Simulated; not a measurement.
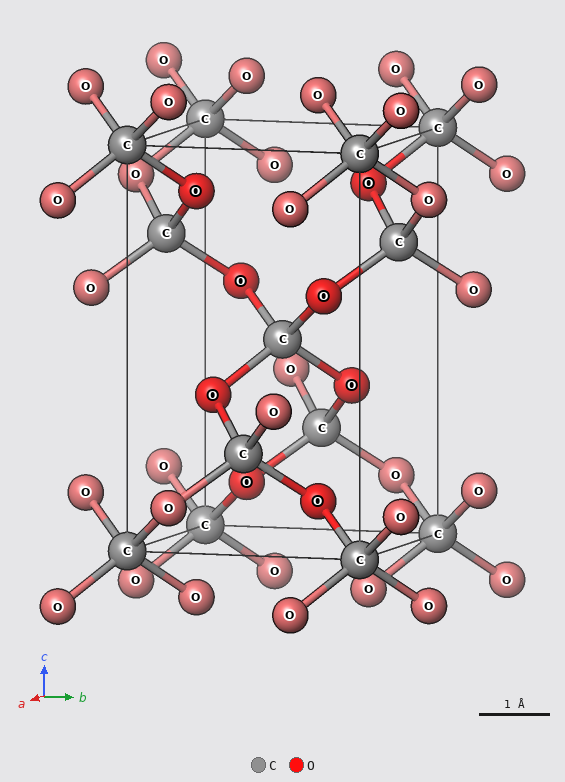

The structure as given in the input (ball-and-stick view of the cell 2 times as large as that of the calculation, set on its symmetry axes, seen slightly off an axis; neighbours outside the cell are drawn fainter). Near neighbours in the crystal (not all of them lie inside the picture): C has 4 O at 1.38 Å; O has 2 C at 1.38 Å.

## Single-point calculation of CO$_{2}$

- system: CO$_{2}$ (I-42d, 6 atoms in the cell)
- method: DFT r2SCAN, scalar-relativistic, plane waves, PAW, no spin polarisation

The structure derives from an entry of the Crystallography Open Database. Figures and captions count atoms from 1; the log counts them from 0 in places.

## Input
```yaml
crystal:
  lattice:
    - [-1.7758992679, 1.7758992679, 2.9591987803]
    - [1.7758992679, -1.7758992679, 2.9591987803]
    - [1.7758992679, 1.7758992679, -2.9591987803]
  atoms:
    - { symbol: C, position: [0.0, 0.0, 0.0] }
    - { symbol: C, position: [0.75, 0.25, 0.5] }
    - { symbol: O, position: [0.375, 0.339, 0.464] }
    - { symbol: O, position: [0.661, 0.125, 0.036] }
    - { symbol: O, position: [0.875, 0.911, 0.536] }
    - { symbol: O, position: [0.089, 0.625, 0.964] }
basis:
  ecutwfc: 500
  ecutrho_ratio: 4
kpoints:
  mp_grid: { grid: [12, 12, 12] }
hamiltonian:
  xc: r2scan
scf:
  occupations: { method: gaussian, width: 0.05 }
output:
  forces: true
  stress: true
  eigenvalues: true
```

Run on 8 threads of AMD EPYC (Zen 5), 64 GiB of memory available, shared host.

Launch command:
```bash
dft run input.yaml --threads 8 --pin off --max-ram 15360MiB --backend cpu --events-out ev --progress --plain --runs-dir out
```

## Log
```
Engine: dft, x86_64-unknown-linux-gnu
Pseudopotentials: kind: paw
Pseudopotential: C, paw, valence charge 4, recommended cutoff 500 eV (meta_gga), C.paw
Pseudopotential: O, paw, valence charge 6, recommended cutoff 500 eV (meta_gga), O.paw
Functional definition: r2SCAN
  parameter k0 = 0.174
  parameter k1 = 0.065
  parameter a1 = 4.9479
  exchange = r2scan_x(k0 = k0, k1 = k1, a1 = a1)
  correlation = r2scan_c
Crystal: 6 atoms, lattice volume = 37.331 Å³
Basis set: ecut = 500 eV, 951 PW (Γ), exchange–correlation on 120×120×120 points (64 copies of the dense FFT grid, shifted against one another)
Bands: 22, of which v1, the nominal top of the filled ones, is band 16 counted from 1 (15 counted from 0)
Symmetry: 8 space group operations
Space group: I-42d (ITA 122), of the structure as read, at distance tolerance 3.3e-5 Å
k-points: 163 of 1728 (time reversal used)
Non-local potential: C, projectors of the file, l = 0: 2, l = 1: 2, l = 2: 1
Non-local potential: O, projectors of the file, l = 0: 2, l = 1: 2, l = 2: 1
PAW form: soft (Blöchl's): semilocal exchange-correlation on the pseudo side does not see the compensation charge
PAW frozen core: C, regenerated for the run's functional (the file was generated under x = pbe(κ = 0.804, μ = 0.2195149727645171), c = pbe(β = 0.06672455060314922))
PAW frozen core: O, regenerated for the run's functional (the file was generated under x = pbe(κ = 0.804, μ = 0.2195149727645171), c = pbe(β = 0.06672455060314922))
PAW one-centre angular grid: C, 302 points (default); XC on 239 of its mesh's 2573 points in the sphere
PAW one-centre angular grid: O, 302 points (default); XC on 160 Gauss nodes
Initial density: superposition of atomic densities (neutral atoms: chi_scale 0, normalization atom), corrected by the library's trained network
Initial wavefunctions: pseudopotential atomic-orbital guess
Functional: x = r2scan, c = r2scan; τ floored in thin density (d = 2e-4 eV/Å³)
SCF iter   1: F=—  HF=-2771.749227 eV  |F-HF|=—  |Δ(HF+E_count)|=         —  Δρ=1.74e-2  dr2=8.48e-2  dr2_τ=8.41e-1  ethr=1.77e-3  ⟨swp⟩=6.1  Hψ=16627  notcnv=0
preconditioner: auto → none  [insulator: Δε(μ)=7.959 eV  Ē_g=21.169 eV  σ=0.050 eV  W_gap=1.00  n_scr=14 (ndim 8)  ℏωp=34.4 eV  f_vac=0.000  D(μ)=0.00/eV (n_scr^D=0)  ε∞_Penn≈3.6]
SCF iter   2: F=—  HF=-2771.890600 eV  |F-HF|=—  |Δ(HF+E_count)|=   1.41e-1  Δρ=7.91e-3  dr2=6.06e-3  dr2_τ=4.36e-3  ethr=2.65e-4  ⟨swp⟩=2.1  Hψ=8034  notcnv=0  defer=300
SCF iter   3: F=—  HF=-2771.890394 eV  |F-HF|=—  |Δ(HF+E_count)|=   2.06e-4  Δρ=3.47e-3  dr2=1.23e-3  dr2_τ=1.95e-4  ethr=1.89e-5  ⟨swp⟩=2.0  Hψ=5281  notcnv=0  defer=137
automatic band count: iteration 3 solves 21 bands in place of 22: the levels show a gap, and the empty bands left out lie too high to hold charge; the band table lists the bands solved (type scf.n_extra_bands for more)
SCF iter   4: F=—  HF=-2771.890611 eV  |F-HF|=—  |Δ(HF+E_count)|=   2.17e-4  Δρ=1.46e-3  dr2=2.06e-4  dr2_τ=3.45e-5  ethr=3.83e-6  ⟨swp⟩=1.0  Hψ=3286  notcnv=0  defer=137
SCF iter   5: F=—  HF=-2771.890626 eV  |F-HF|=—  |Δ(HF+E_count)|=   1.52e-5  Δρ=2.80e-4  dr2=7.12e-6  dr2_τ=1.53e-6  ethr=6.43e-7  ⟨swp⟩=2.7  Hψ=6046  notcnv=0  defer=137
SCF iter   6: F=—  HF=-2771.890628 eV  |F-HF|=—  |Δ(HF+E_count)|=   1.31e-6  Δρ=4.05e-5  dr2=1.37e-7  dr2_τ=3.26e-8  ethr=2.23e-8  ⟨swp⟩=3.0  Hψ=6705  notcnv=0  defer=137
SCF iter   7: F=-2771.890628 eV  HF=-2771.890628 eV  |F-HF|=5.63e-10  |Δ(HF+E_count)|=   5.36e-8  Δρ=2.68e-6  dr2=9.75e-10  dr2_τ=3.08e-10  ethr=3.13e-10  ⟨swp⟩=9.1  Hψ=15560  notcnv=0
SCF 1 converged in 7 iterations: F = -2771.890628 eV  dr2 = 9.75e-10
  greatest PAW one-centre occupation: 0.880 electrons in one spin orbital (limit 2), on the O atom at site 5 (counted from 0), in its partial waves of l = 0
```

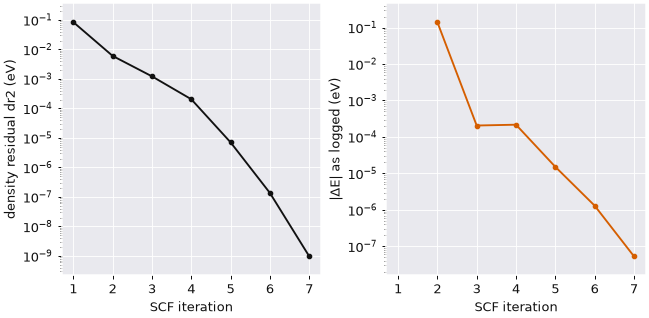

Convergence of the self-consistent field: density residual dr2 and size of the energy change against the SCF iteration. The residual falls at every step.

```
SCF converged after 7 iterations
Free energy (F): -2771.890628 eV
Harris-Foulkes:  -2771.890628 eV  (|F-HF|=5.63e-10)
Internal energy: -2771.890628 eV  (E = F + TS)
E sigma→0 (E₀):  -2771.890628 eV
Fermi energy:    12.195964 eV
--- Per-component energies (eV) ---
  E_band       = -39.794779
  E_kinetic    = 899.861268
  E_local      = -1370.446329  (includes V_loc(G=0)·N_el)
  E_nonlocal   = 242.907136
  E_hartree    = 435.706139
  E_xc         = -387.857443
  E_vxc        = -553.962786  (∫ρ·V_xc dr)
  E_paw        = -843.677785  (= ΣΔE_a)
  E_vpaw       = -163.912088  (= ΣTr[D̂ρ^β])
  E_aug_tail   = 0.004370  (compensation charges beyond the density's cutoff)
  E_vtau       = 34.340612  (kinetic-family band-sum trace: ∫τ·v_τ [+ j·A + Jᵃ·Aᵃ] dr)
  E_ewald      = -1748.210673
  E_core_change = -0.177311  (= ΣΔE_core)
  E_smearing   = -0.000000  (= −TS)
  E_closure    = 0.000000  (closes the sum)
  Σ components = -2771.890628   (vs F -2771.890628, Δ=0.00e0)
--- Forces (eV/Å), atoms counted from 1 ---
  atom   1  C     -0.00000000     0.00000000    -0.00000000
  atom   2  C     -0.00000000     0.00000000    -0.00000000
  atom   3  O     -1.77859121     0.00000000     0.00000000
  atom   4  O     -0.00000000     1.77859121     0.00000000
  atom   5  O      1.77859121    -0.00000000     0.00000000
  atom   6  O     -0.00000000    -1.77859121     0.00000000
  max |Σ_I F_I| component: 4.44e-16 eV/Å
--- Stress (GPa, compression-positive) ---
       25.897439       0.000000       0.000000
        0.000000      25.897439      -0.000000
        0.000000      -0.000000      36.160685
  P = ⅓ Tr σ = 29.3185 GPa (293.185 kbar)
--- Band table (eV; the first three rows and the last of 163) ---
  k-point 0: bands = ["-18.3063", "-12.1490", "-12.1490", "-11.4049", "-6.4900", "-1.9401", "-1.9401", "-0.5385", "2.3419", "2.5065", "4.4777", "5.8085", "5.8085", "7.8699", "7.8699", "8.2146", "16.1214", "19.4320", "19.4320", "19.5073", "20.8969"]
  k-point 1: bands = ["-18.2171", "-12.3240", "-12.1983", "-11.4460", "-6.3577", "-2.1587", "-1.8617", "-0.3606", "2.4031", "2.5817", "4.6202", "5.8289", "5.8901", "7.5665", "7.8265", "8.0622", "16.3619", "19.4109", "19.4207", "19.6680", "20.9955"]
  k-point 2: bands = ["-17.9536", "-12.7671", "-12.3255", "-11.5969", "-6.0099", "-2.6197", "-1.6236", "0.0231", "2.1035", "3.1941", "5.0164", "5.9161", "5.9666", "7.0179", "7.6400", "7.7085", "16.9350", "19.3957", "19.4794", "19.8818", "21.2187"]
  k-point 162: bands = ["-15.8355", "-15.8355", "-12.4980", "-12.4980", "-2.7963", "-2.7963", "-0.2811", "-0.2811", "3.4284", "3.4284", "5.1041", "5.1041", "5.1295", "5.1295", "7.8078", "7.8078", "17.3323", "17.3323", "19.4529", "19.4529", "20.7964"]
```

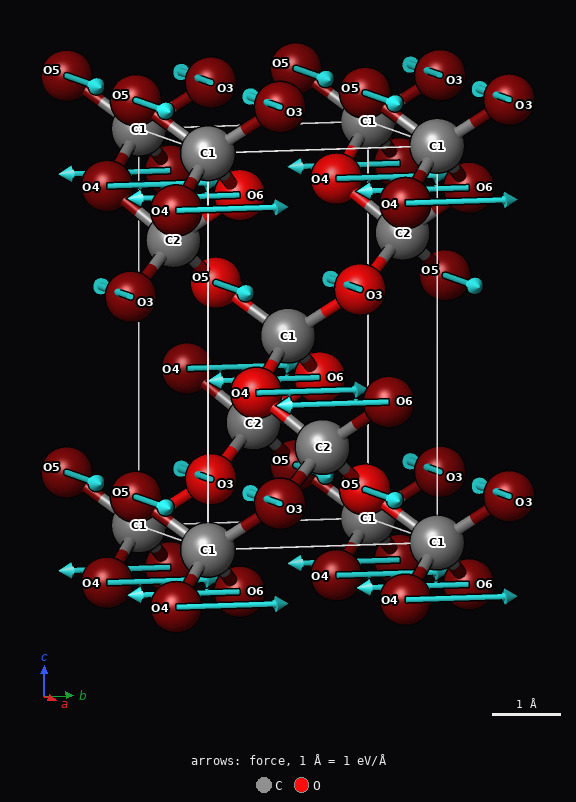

Forces on the atoms as teal arrows (ball-and-stick view of the cell 2 times as large as that of the calculation, set on its symmetry axes, seen slightly off an axis; neighbours outside the cell are drawn fainter; atoms are numbered from 1 in the order of the input). The largest act on all 4 O atoms (1.78 eV/Å). The geometry is not a stationary point of this energy.

## Summary

- outcome: converged
- space group (tolerance 0.01 Å): I-42d (122)
- electrons treated: 32
- free energy: −2771.8906 eV
- Fermi energy: 12.196 eV
- gap on the k-point mesh: 7.85 eV
- pressure: 29.32 GPa
- largest force (length of the vector): 1.779 eV/Å
- wall time: 1.1 s (CPU time 7.9 s)
- peak memory: 0.69 GiB

## Remarks

The cell is under a pressure of 29 GPa at this level, so it is not at its equilibrium volume.
